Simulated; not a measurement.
## The antisite Zn_S in ZnS (F-43m) at charge −1

Aim: the structure, spin and electronic states of Zn_S in ZnS (F-43m) with charge −1. The model is a cell of 54 host atoms with 1 S taken out and 1 Zn put in.

Main program and level: unnamed code; plane-wave PAW DFT, r2SCAN; relaxation and single points of a defect supercell at fixed charge in a uniform background.

## (1) The starting structure

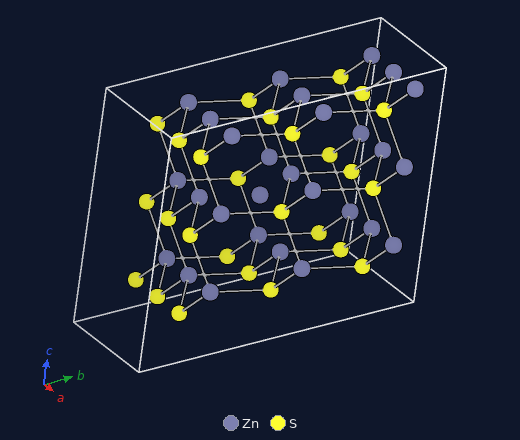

The starting structure, seen slightly off an axis (zinc blue, sulfur yellow).

The cell holds 54 atoms: 28 Zn and 26 S. Cell: a = 11.435 Å, b = 11.435 Å, c = 11.435 Å, α = 60.0°, β = 60.0°, γ = 60.0°. It derives from ZnS (space group F-43m). Nearest the centre at fractional (0.250, 0.583, 0.583): Zn10 at 0.00 Å, Zn35 at 2.33 Å, Zn17 at 2.33 Å, Zn29 at 2.33 Å, Zn33 at 2.33 Å, S16 at 3.81 Å, S12 at 3.81 Å, S52 at 3.81 Å. The cell carries charge −1.

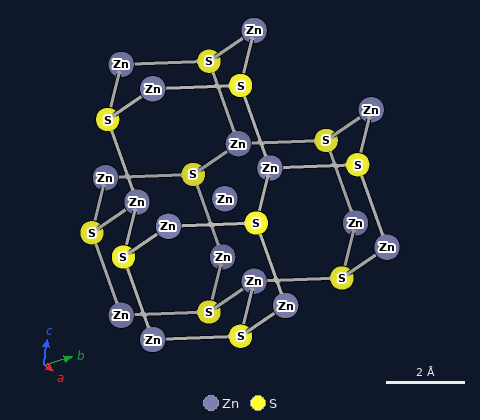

The atoms within 5 Å of the centre.

Screening for the image-charge correction: ε∞ = 6.09, ε0 = 9.21, computed on the host (DFPT, PBEsol, on the r2SCAN cell), and a cell off the functional's own equilibrium shifts the ionic part.

The cell's shortest repeat is 11.4 Å.

Spin is on, and the cell's moment is fixed at 1 μB.

## (2) Geometry, r2SCAN

Random displacements of about 0.05 Å break the site symmetry at the start, so that the relaxation can reach a distorted minimum if there is one. Forces are taken at one point at (¼, ¼, ¼). The cell holds 1 electron more than the neutral one, with a uniform background that keeps it neutral on the whole. The electron count is odd, so at least one spin is unpaired; this run locks the moment at 1 μB.

The input, qm1_M1.relax/input.yaml:

```yaml
crystal:
  lattice:
    - [0.0, 8.08548368, 8.08548368]
    - [8.08548368, 0.0, 8.08548368]
    - [8.08548368, 8.08548368, 0.0]
  atoms:
    - { symbol: Zn, position: [0.0, 0.0, 0.0] }
    - { symbol: S, position: [0.25, 0.25, 0.25] }
    - { symbol: Zn, position: [0.0, 0.0, 0.33333333] }
    - { symbol: S, position: [0.25, 0.25, 0.58333333] }
    - { symbol: Zn, position: [0.0, 0.0, 0.66666667] }
    - { symbol: S, position: [0.25, 0.25, 0.91666667] }
    - { symbol: Zn, position: [0.0, 0.33333333, 0.0] }
    - { symbol: S, position: [0.25, 0.58333333, 0.25] }
    - { symbol: Zn, position: [0.0, 0.33333333, 0.33333333] }
    - { symbol: Zn, position: [0.25, 0.58333333, 0.58333333] }
    - { symbol: Zn, position: [0.0, 0.33333333, 0.66666667] }
    - { symbol: S, position: [0.25, 0.58333333, 0.91666667] }
    - { symbol: Zn, position: [0.0, 0.66666667, 0.0] }
    - { symbol: S, position: [0.25, 0.91666667, 0.25] }
    - { symbol: Zn, position: [0.0, 0.66666667, 0.33333333] }
    - { symbol: S, position: [0.25, 0.91666667, 0.58333333] }
    - { symbol: Zn, position: [0.0, 0.66666667, 0.66666667] }
    - { symbol: S, position: [0.25, 0.91666667, 0.91666667] }
    - { symbol: Zn, position: [0.33333333, 0.0, 0.0] }
    - { symbol: S, position: [0.58333333, 0.25, 0.25] }
    - { symbol: Zn, position: [0.33333333, 0.0, 0.33333333] }
    - { symbol: S, position: [0.58333333, 0.25, 0.58333333] }
    - { symbol: Zn, position: [0.33333333, 0.0, 0.66666667] }
    - { symbol: S, position: [0.58333333, 0.25, 0.91666667] }
    - { symbol: Zn, position: [0.33333333, 0.33333333, 0.0] }
    - { symbol: S, position: [0.58333333, 0.58333333, 0.25] }
    - { symbol: Zn, position: [0.33333333, 0.33333333, 0.33333333] }
    - { symbol: S, position: [0.58333333, 0.58333333, 0.58333333] }
    - { symbol: Zn, position: [0.33333333, 0.33333333, 0.66666667] }
    - { symbol: S, position: [0.58333333, 0.58333333, 0.91666667] }
    - { symbol: Zn, position: [0.33333333, 0.66666667, 0.0] }
    - { symbol: S, position: [0.58333333, 0.91666667, 0.25] }
    - { symbol: Zn, position: [0.33333333, 0.66666667, 0.33333333] }
    - { symbol: S, position: [0.58333333, 0.91666667, 0.58333333] }
    - { symbol: Zn, position: [0.33333333, 0.66666667, 0.66666667] }
    - { symbol: S, position: [0.58333333, 0.91666667, 0.91666667] }
    - { symbol: Zn, position: [0.66666667, 0.0, 0.0] }
    - { symbol: S, position: [0.91666667, 0.25, 0.25] }
    - { symbol: Zn, position: [0.66666667, 0.0, 0.33333333] }
    - { symbol: S, position: [0.91666667, 0.25, 0.58333333] }
    - { symbol: Zn, position: [0.66666667, 0.0, 0.66666667] }
    - { symbol: S, position: [0.91666667, 0.25, 0.91666667] }
    - { symbol: Zn, position: [0.66666667, 0.33333333, 0.0] }
    - { symbol: S, position: [0.91666667, 0.58333333, 0.25] }
    - { symbol: Zn, position: [0.66666667, 0.33333333, 0.33333333] }
    - { symbol: S, position: [0.91666667, 0.58333333, 0.58333333] }
    - { symbol: Zn, position: [0.66666667, 0.33333333, 0.66666667] }
    - { symbol: S, position: [0.91666667, 0.58333333, 0.91666667] }
    - { symbol: Zn, position: [0.66666667, 0.66666667, 0.0] }
    - { symbol: S, position: [0.91666667, 0.91666667, 0.25] }
    - { symbol: Zn, position: [0.66666667, 0.66666667, 0.33333333] }
    - { symbol: S, position: [0.91666667, 0.91666667, 0.58333333] }
    - { symbol: Zn, position: [0.66666667, 0.66666667, 0.66666667] }
    - { symbol: S, position: [0.91666667, 0.91666667, 0.91666667] }
  host:
    repeats: [3, 3, 3]
    atoms:
      - { symbol: Zn, position: [0.0, 0.0, 0.0] }
      - { symbol: S, position: [0.75, 0.75, 0.75] }
total_charge: -1
basis:
  ecutwfc: 500
  xc_grid: 2
hamiltonian:
  xc: r2scan
  pseudopotentials: { kind: paw, paw: { folder: soft_1 } }
kpoints:
  mp_grid: { grid: [1, 1, 1], shift: [0.25, 0.25, 0.25] }
magnetization:
  spin_polarized: true
  initial_magnetization: 1
  spin_locking: { lock_magnetization: hard }
scf:
  occupations: { method: fixed }
  max_iter: 80
output:
  forces: true
  charged_corrections:
    epsilon: 6.09
    static_epsilon: 9.21
    defect_position: [0.25, 0.583333, 0.583333]
relax:
  f_tol: 0.02
  max_steps: 80
  random_displacement: { amplitude: 0.05, seed: 5134 }
checkpoint:
  write: "../qm1_M1.relax.run"
  compress: false
  write_wavefunctions: true
  write_every: 100000
```

Launch:

```console
> dft run input.yaml --threads 4 --pin off --max-ram 15073MiB --backend cpu --events-out ev --progress --plain --runs-dir out
```

Numbers of over 12 decimals in the logs are rounded to 6 here.

Log:

```text
[... repeated set-up lines and file paths are left out, and long positions are rounded to six places ...]
Warning: This run holds its total moment fixed (magnetization.spin_locking.lock_magnetization: hard) and mixes its density by anderson or broyden (scf.mixing.algorithm, typed or taken by auto). [...]
Engine: dft, aarch64-unknown-linux-gnu
Pseudopotentials: kind: paw
Pseudopotential: Zn, paw, valence charge 12, recommended cutoff 500 eV (meta_gga), soft_1/Zn.paw
Pseudopotential: S, paw, valence charge 6, recommended cutoff 500 eV (meta_gga), soft_1/S.paw
Functional definition: r2SCAN
  parameter k0 = 0.174
  parameter k1 = 0.065
  parameter a1 = 4.9479
  exchange = r2scan_x(k0 = k0, k1 = k1, a1 = a1)
  correlation = r2scan_c
Crystal: 54 atoms, lattice volume = 1057.178 Å³
Basis set: ecut = 500 eV, 26813 PW (Γ), exchange–correlation on 180×180×180 points (8 copies of the dense FFT grid, shifted against one another)
Bands: 301, of which v1, the nominal top of the filled ones, is band 247 counted from 1 (246 counted from 0)
Symmetry: 1 space group operations
k-points: 1
Non-local potential: Zn, projectors of the file, l = 0: 2, l = 1: 2, l = 2: 3, l = 3: 1
Non-local potential: S, projectors of the file, l = 0: 2, l = 1: 2, l = 2: 1
PAW form: soft (Blöchl's): semilocal exchange-correlation on the pseudo side does not see the compensation charge
PAW frozen core: Zn, regenerated for the run's functional (the file was generated under x = pbe(κ = 0.804, μ = 0.219515), c = pbe(β = 0.066725))
PAW frozen core: S, regenerated for the run's functional (the file was generated under x = pbe(κ = 0.804, μ = 0.219515), c = pbe(β = 0.066725))
PAW one-centre angular grid: Zn, 590 points (default); XC on 160 Gauss nodes
PAW one-centre angular grid: S, 302 points (default); XC on 160 Gauss nodes
Initial density: superposition of atomic densities (chi_scale 0.1, normalization cell, long waves kept (reshape's long-wave potential 0.30 eV rms))
Starting moments: Σ|m| = 1 μB on 54 of 54 sites
Initial wavefunctions: pseudopotential atomic-orbital guess
Functional: x = r2scan, c = r2scan; τ floored in thin density (d = 2e-4 eV/Å³)
SCF iter   1: F=—  HF=-116708.555303 eV  |F-HF|=—  |Δ(HF+E_count)|=         —  Δρ=2.31e-2 (↑2.22e-2 ↓2.31e-2)  dr2=2.21e1  dr2_τ=1.06e-1  dr2_m=5.41e-2  M=1.000 μB ∫|m|=1.047 μB  β_m=1.20  ethr=3.10e-3  ⟨swp⟩=5.0  Hψ=2202  notcnv=0  defer=104
preconditioner: auto → Resta (q_TF=auto, 2.403 Å⁻¹)  ε∞=5.6  [insulator: Δε(μ)=0.063 eV  Ē_g=11.760 eV  n_scr=258 (ndim 8)  ℏωp=25.4 eV  f_vac=0.000  ε∞_Penn≈5.6]
spin=Collinear: Resta preconditioning applied to the charge; magnetization (m = ρ↑ − ρ↓) channel mixes plain (no charge-response kernel on spin).
SCF iter   2: F=—  HF=-116707.291295 eV  |F-HF|=—  |Δ(HF+E_count)|=    1.26e0  Δρ=1.44e-2 (↑1.44e-2 ↓1.41e-2)  dr2=1.05e1  dr2_τ=1.11e-2  dr2_m=4.45e-3  M=1.000 μB ∫|m|=1.238 μB  β_m=1.20  ethr=3.10e-3  ⟨swp⟩=3.0  Hψ=889  notcnv=0  defer=105  κ⁻¹=1.0e0(r=1)
SCF iter   3: F=—  HF=-116706.363579 eV  |F-HF|=—  |Δ(HF+E_count)|=   9.28e-1  Δρ=5.26e-3 (↑4.94e-3 ↓5.26e-3)  dr2=1.32e0  dr2_τ=3.15e-3  dr2_m=2.09e-2  M=1.000 μB ∫|m|=1.502 μB  β_m=1.20  ethr=2.12e-3  ⟨swp⟩=4.0  Hψ=853  notcnv=0  defer=105  κ⁻¹=4.0e-2(r=2)
SCF iter   4: F=—  HF=-116706.486970 eV  |F-HF|=—  |Δ(HF+E_count)|=   1.23e-1  Δρ=3.44e-3 (↑3.44e-3 ↓2.85e-3)  dr2=6.77e-1  dr2_τ=1.34e-3  dr2_m=1.40e-2  M=1.000 μB ∫|m|=2.087 μB  β_m=1.20  ethr=2.68e-4  ⟨swp⟩=4.0  Hψ=869  notcnv=0  defer=105  κ⁻¹=2.4e-2(r=3)
SCF iter   5: F=—  HF=-116706.520497 eV  |F-HF|=—  |Δ(HF+E_count)|=   3.35e-2  Δρ=2.85e-3 (↑2.85e-3 ↓2.45e-3)  dr2=5.12e-1  dr2_τ=6.81e-4  dr2_m=4.73e-3  M=1.000 μB ∫|m|=2.153 μB  β_m=1.20  ethr=1.37e-4  ⟨swp⟩=3.0  Hψ=511  notcnv=0  defer=105  κ⁻¹=1.2e-3(r=4)
SCF iter   6: F=—  HF=-116706.506885 eV  |F-HF|=—  |Δ(HF+E_count)|=   1.36e-2  Δρ=1.03e-3 (↑9.34e-4 ↓1.03e-3)  dr2=3.57e-2  dr2_τ=2.90e-4  dr2_m=4.23e-3  M=1.000 μB ∫|m|=2.288 μB  β_m=1.20  ethr=1.04e-4  ⟨swp⟩=4.0  Hψ=868  notcnv=0  defer=105  κ⁻¹=2.1e-4(r=5)
SCF iter   7: F=—  HF=-116706.532704 eV  |F-HF|=—  |Δ(HF+E_count)|=   2.58e-2  Δρ=6.80e-4 (↑6.44e-4 ↓6.80e-4)  dr2=2.33e-2  dr2_τ=5.28e-5  dr2_m=3.56e-4  M=1.000 μB ∫|m|=2.182 μB  β_m=1.20  ethr=7.24e-6  ⟨swp⟩=4.0  Hψ=948  notcnv=0  defer=105  κ⁻¹=1.9e-4(r=6)
SCF iter   8: F=—  HF=-116706.535698 eV  |F-HF|=—  |Δ(HF+E_count)|=   2.99e-3  Δρ=4.14e-4 (↑4.14e-4 ↓3.25e-4)  dr2=9.23e-3  dr2_τ=1.86e-5  dr2_m=1.49e-4  M=1.000 μB ∫|m|=2.174 μB  β_m=1.20  ethr=4.72e-6  ⟨swp⟩=3.0  Hψ=723  notcnv=0  defer=105  κ⁻¹=1.8e-4(r=7)
SCF iter   9: F=—  HF=-116706.539234 eV  |F-HF|=—  |Δ(HF+E_count)|=   3.54e-3  Δρ=2.23e-4 (↑1.99e-4 ↓2.23e-4)  dr2=2.97e-3  dr2_τ=6.11e-6  dr2_m=4.90e-5  M=1.000 μB ∫|m|=2.186 μB  β_m=1.20  ethr=1.87e-6  ⟨swp⟩=3.5  Hψ=904  notcnv=0  defer=105  κ⁻¹=4.8e-5(r=8)
SCF iter  10: F=—  HF=-116706.540081 eV  |F-HF|=—  |Δ(HF+E_count)|=   8.46e-4  Δρ=1.78e-4 (↑1.49e-4 ↓1.78e-4)  dr2=1.87e-3  dr2_τ=2.97e-6  dr2_m=3.92e-5  M=1.000 μB ∫|m|=2.181 μB  β_m=1.20  ethr=6.02e-7  ⟨swp⟩=3.0  Hψ=841  notcnv=0  defer=105  κ⁻¹=2.9e-5(r=8)
SCF iter  11: F=—  HF=-116706.541129 eV  |F-HF|=—  |Δ(HF+E_count)|=   1.05e-3  Δρ=9.01e-5 (↑9.01e-5 ↓8.65e-5)  dr2=6.29e-4  dr2_τ=1.08e-6  dr2_m=9.45e-6  M=1.000 μB ∫|m|=2.190 μB  β_m=1.20  ethr=3.79e-7  ⟨swp⟩=4.0  Hψ=1087  notcnv=0  defer=105  κ⁻¹=5.0e-5(r=8)
SCF iter  12: F=—  HF=-116706.541323 eV  |F-HF|=—  |Δ(HF+E_count)|=   1.94e-4  Δρ=6.69e-5 (↑6.69e-5 ↓6.25e-5)  dr2=3.08e-4  dr2_τ=5.26e-7  dr2_m=4.45e-6  M=1.000 μB ∫|m|=2.191 μB  β_m=1.20  ethr=1.28e-7  ⟨swp⟩=3.0  Hψ=862  notcnv=0  defer=105  κ⁻¹=8.2e-5(r=8)
SCF iter  13: F=—  HF=-116706.541441 eV  |F-HF|=—  |Δ(HF+E_count)|=   1.17e-4  Δρ=4.01e-5 (↑4.01e-5 ↓3.26e-5)  dr2=6.32e-5  dr2_τ=1.84e-7  dr2_m=2.02e-6  M=1.000 μB ∫|m|=2.192 μB  β_m=1.20  ethr=6.25e-8  ⟨swp⟩=3.5  Hψ=1003  notcnv=0  defer=105  κ⁻¹=3.0e-5(r=8)
SCF iter  14: F=—  HF=-116706.541467 eV  |F-HF|=—  |Δ(HF+E_count)|=   2.60e-5  Δρ=2.81e-5 (↑2.68e-5 ↓2.81e-5)  dr2=2.86e-5  dr2_τ=8.31e-8  dr2_m=3.56e-7  M=1.000 μB ∫|m|=2.193 μB  β_m=1.20  ethr=1.28e-8  ⟨swp⟩=3.0  Hψ=1056  notcnv=0  defer=105  κ⁻¹=5.0e-4(r=8)
SCF iter  15: F=—  HF=-116706.541470 eV  |F-HF|=—  |Δ(HF+E_count)|=   2.83e-6  Δρ=1.87e-5 (↑1.87e-5 ↓1.83e-5)  dr2=1.62e-5  dr2_τ=4.21e-8  dr2_m=1.86e-7  M=1.000 μB ∫|m|=2.193 μB  β_m=1.20  ethr=5.80e-9  ⟨swp⟩=2.0  Hψ=699  notcnv=0  defer=105  κ⁻¹=1.2e-4(r=8)
[...]
SCF iter   5: F=—  HF=-116707.631600 eV  |F-HF|=—  |Δ(HF+E_count)|=   6.70e-4  Δρ=2.70e-5 (↑2.70e-5 ↓2.62e-5)  dr2=3.85e-5  dr2_τ=6.04e-8  dr2_m=2.64e-7  M=1.000 μB ∫|m|=1.138 μB  β_m=1.20  ethr=1.72e-8  ⟨swp⟩=2.0  Hψ=678  notcnv=0  defer=101  κ⁻¹=8.7e-4(r=4)
SCF iter   6: F=—  HF=-116707.631607 eV  |F-HF|=—  |Δ(HF+E_count)|=   6.99e-6  Δρ=9.60e-6 (↑9.45e-6 ↓9.60e-6)  dr2=5.01e-6  dr2_τ=1.75e-8  dr2_m=1.09e-7  M=1.000 μB ∫|m|=1.138 μB  β_m=1.20  ethr=7.80e-9  ⟨swp⟩=2.0  Hψ=945  notcnv=0  defer=101  κ⁻¹=2.8e-4(r=5)
SCF iter   7: F=—  HF=-116707.631607 eV  |F-HF|=—  |Δ(HF+E_count)|=   8.68e-7  Δρ=5.52e-6 (↑5.37e-6 ↓5.52e-6)  dr2=1.07e-6  dr2_τ=4.98e-9  dr2_m=1.63e-8  M=1.000 μB ∫|m|=1.138 μB  β_m=1.20  ethr=1.02e-9  ⟨swp⟩=2.0  Hψ=979  notcnv=0  defer=101  κ⁻¹=3.7e-5(r=6)
SCF iter   8: F=—  HF=-116707.631608 eV  |F-HF|=—  |Δ(HF+E_count)|=   5.94e-7  Δρ=3.52e-6 (↑3.52e-6 ↓3.49e-6)  dr2=4.68e-7  dr2_τ=1.73e-9  dr2_m=1.32e-9  M=1.000 μB ∫|m|=1.138 μB  β_m=1.20  ethr=2.18e-10  ⟨swp⟩=2.5  Hψ=944  notcnv=0  defer=101  κ⁻¹=1.2e-5(r=7)
SCF iter   9: F=—  HF=-116707.631608 eV  |F-HF|=—  |Δ(HF+E_count)|=   3.29e-7  Δρ=1.77e-6 (↑1.75e-6 ↓1.77e-6)  dr2=9.48e-8  dr2_τ=4.54e-10  dr2_m=2.56e-9  M=1.000 μB ∫|m|=1.138 μB  β_m=1.20  ethr=2.03e-11  ⟨swp⟩=3.0  Hψ=2573  notcnv=0  κ⁻¹=2.1e-6(r=8)
SCF iter  10: F=-116707.631608 eV  HF=-116707.631608 eV  |F-HF|=4.10e-9  |Δ(HF+E_count)|=   6.76e-8  Δρ=9.24e-7 (↑8.80e-7 ↓9.24e-7)  dr2=3.34e-8  dr2_τ=6.99e-11  dr2_m=1.89e-10  M=1.000 μB ∫|m|=1.138 μB  ethr=1.92e-11  ⟨swp⟩=4.0  Hψ=1763  notcnv=0
SCF 16 converged in 10 iterations: F = -116707.631608 eV  dr2 = 3.34e-8
relax step  16: F+E_penalty+E_count = -116707.63160847 eV  Δ(F+E_penalty+E_count) = -7.524e-4 eV  max|allowed force component| = 1.095e-2 eV/Å  Δτ_max = 0.0300 Å  (10 SCF iters, accepted)
NSCF: frozen V_eff on 1 k-points
the band table was solved once a step of the walk had ended and its energy, with any forces and stress, was formed, with the checks that follow a solve (2618 applications of the Hamiltonian). They found nothing against the state; [...]
iter 1 solved again at ethr=6.78e-12 eV; its pass at ethr=3.10e-3 eV (dr2=3.34e-8 eV) is discarded
SCF iter   1: F=—  HF=-116707.631608 eV  |F-HF|=—  |Δ(HF+E_count)|=         —  Δρ=9.23e-7 (↑8.79e-7 ↓9.23e-7)  dr2=3.34e-8  dr2_τ=6.93e-11  dr2_m=1.89e-10  M=1.000 μB ∫|m|=1.138 μB  β_m=1.20  ethr=6.78e-12  ⟨swp⟩=1.0  Hψ=1678  notcnv=0
SCF iter   2: F=-116707.631608 eV  HF=-116707.631608 eV  |F-HF|=3.06e-10  |Δ(HF+E_count)|=   1.69e-9  Δρ=6.79e-7 (↑6.79e-7 ↓6.72e-7)  dr2=2.07e-8  dr2_τ=3.53e-11  dr2_m=1.08e-11  M=1.000 μB ∫|m|=1.138 μB  ethr=6.77e-12  ⟨swp⟩=3.0  Hψ=1106  notcnv=0
SCF 17 converged in 2 iterations: F = -116707.631608 eV  dr2 = 2.07e-8
NSCF: frozen V_eff on 1 k-points
the band table was solved once a step of the walk had ended and its energy, with any forces and stress, was formed, with the checks that follow a solve (1822 applications of the Hamiltonian). They found nothing against the state; [...]
SCF converged after 2 iterations
Stability not checked: this state was not tested for a lower state beside it, because the mixer in use, unlike msr1, does not test its closes by its own steps (another_mixer; see scf.mixing.algorithm and scf.lower_state_search)
Magnetization: 1.0000 μB (247.0000 up, 246.0000 down)
Absolute magnetization: 1.1649 μB (∫|ρ↑−ρ↓|, with the PAW one-centre terms)
Spin contamination: 0.0064 ħ² per cell (⟨S²⟩ above its minimum at these occupations)
Per-site moments (μB) at R_I (Å): [(4.145542206434317e-6, 0.959809), (0.000166186, 0.948880), (2.8223536626743805e-5, 0.961246), [... 51 left out ...]
Free energy (F): -116707.631608 eV
Harris-Foulkes:  -116707.631608 eV  (|F-HF|=3.06e-10)
Internal energy: -116707.631608 eV  (E = F + TS)
E sigma→0 (E₀):  -116707.631608 eV
Fermi energy:    7.623747 (↑ 7.623747, ↓ 7.176960) eV
--- Per-component energies (eV) ---
  E_band       = -17.205576
  E_kinetic    = 6867.096624
  E_local      = -63594.167816  (includes V_loc(G=0)·N_el)
  E_nonlocal   = 24027.358384
  E_hartree    = 24371.748866
  E_xc         = -4153.588656
  E_vxc        = -3771.790532  (∫ρ·V_xc dr)
  E_paw        = -69695.817210  (= ΣΔE_a)
  E_vpaw       = -12473.261859  (= ΣTr[D̂ρ^β])
  E_aug_tail   = 0.002003  (compensation charges beyond the density's cutoff)
  E_vtau       = 184.060786  (kinetic-family band-sum trace: ∫τ·v_τ [+ j·A + Jᵃ·Aᵃ] dr)
  E_ewald      = -34522.296596
  E_core_change = -7.967207  (= ΣΔE_core)
  E_smearing   = -0.000000  (= −TS)
  E_closure    = -0.000000  (closes the sum)
  E_deformation_potential = -11.918863  (in the stress; not in F)
  Σ components = -116707.631608   (vs F -116707.631608, Δ=0.00e0)
--- Forces (eV/Å), atoms counted from 1 ---
  atom   1  Zn    -0.00019921    -0.00117475     0.00075212
  atom   2  S      0.00239131    -0.00069557     0.00092028
  [... 7 atoms left out ...]
  atom  10  Zn     0.01041005    -0.00055432    -0.00038103
  [... 1 atom left out ...]
  atom  12  S      0.00040145     0.00061805    -0.00176119
  [... 3 atoms left out ...]
  atom  16  S     -0.00172516     0.00290126    -0.00013453
  atom  17  Zn    -0.00825891     0.01013585     0.00189969
  [... 10 atoms left out ...]
  atom  28  S     -0.00117942    -0.00037191     0.00118792
  atom  29  Zn     0.00401448    -0.00351495     0.00316928
  [... 3 atoms left out ...]
  atom  33  Zn    -0.00028618     0.00177123     0.00291471
  [... 1 atom left out ...]
  atom  35  Zn    -0.00293744    -0.01093944    -0.00469067
  [... 12 atoms left out ...]
  atom  48  S     -0.00232486    -0.00202960     0.00244181
  [... 3 atoms left out ...]
  atom  52  S      0.00202371    -0.00053664     0.00324903
  [... 2 atoms left out ...]
  max |Σ_I F_I| component: 5.51e-4 eV/Å
--- Charged-cell corrections in eV (Makov–Payne, q = -1.000 e, ε = 9.210) ---
  F (periodic)     = -116707.631608  (uncorrected; the corrections below are reported, never added to it)
  E_corr1          = +0.221642  (monopole, q²α_M/2εL)
  F Makov-Payne    = -116707.409966  (F + E_corr1; no measured alignment; for a localised charge, not one spread in a band: unchecked)
  no potential alignment in this run, which stands beside a crystal: run the host's input off dft write-host-input, and read the two finished runs by dft place-levels (neither reads a slab, a wire or a sheet, whose cell leaves a vacuum)
--- Band table (eV) ---
  k-point 0 ↑: bands = ["-8.0753", "-7.6955", "-7.5100", "-7.5003", [... 293 left out ...] "12.8345", "12.8623", "12.8944", "12.9711"]
  k-point 0 ↓: bands = ["-8.0659", "-7.6851", "-7.4999", "-7.4929", [... 293 left out ...] "12.8542", "12.8729", "12.9158", "12.9855"]
--- Relaxed structure (16 steps of the walk, 14 accepted, 0 SCFs on fresh bases) ---
  F+E_penalty+E_count = -116707.63160847 eV   max|allowed force component| = 1.095e-2 eV/Å
  atoms:
    - { symbol: Zn, position: [-0.001862, 0.000282, 0.002180] }
    - { symbol: S, position: [0.250503, 0.239606, 0.245503] }
    [... 7 atoms left out ...]
    - { symbol: Zn, position: [0.236205, 0.603898, 0.595101] }
    [... 1 atom left out ...]
    - { symbol: S, position: [0.247244, 0.582294, 0.927468] }
    [... 3 atoms left out ...]
    - { symbol: S, position: [0.246080, 0.926753, 0.588312] }
    - { symbol: Zn, position: [-0.013838, 0.675947, 0.677796] }
    [... 10 atoms left out ...]
    - { symbol: S, position: [0.581108, 0.587855, 0.588016] }
    - { symbol: Zn, position: [0.359514, 0.373433, 0.566878] }
    [... 3 atoms left out ...]
    - { symbol: Zn, position: [0.352089, 0.606444, 0.350300] }
    [... 1 atom left out ...]
    - { symbol: Zn, position: [0.325534, 0.676415, 0.678469] }
    [... 12 atoms left out ...]
    - { symbol: S, position: [0.910178, 0.581736, 0.927155] }
    [... 3 atoms left out ...]
    - { symbol: S, position: [0.906072, 0.926554, 0.587538] }
    [... 2 atoms left out ...]
```

Wall time 16 min (4 threads of Arm Neoverse V2, shared host); peak memory 4.9 GiB.

(Part 1 of 2 ends here.)

[Logs are printed without paths, hosts, clocks, repeated set-up lines and the standing remarks that a program may print on its own settings, such as how far it seeks lower states.]

[Hosts, paths, dates, database ids (printed as entryN), source tags and the programs' standing remarks are cut or masked in the printed files.]

[A defect's name tells the site on which it was built; relaxed atoms can leave that site.]

[For some hosts the program warned that the k-mesh of the response run may be too coarse for force constants and the static dielectric constant; such warnings are not shown here.]
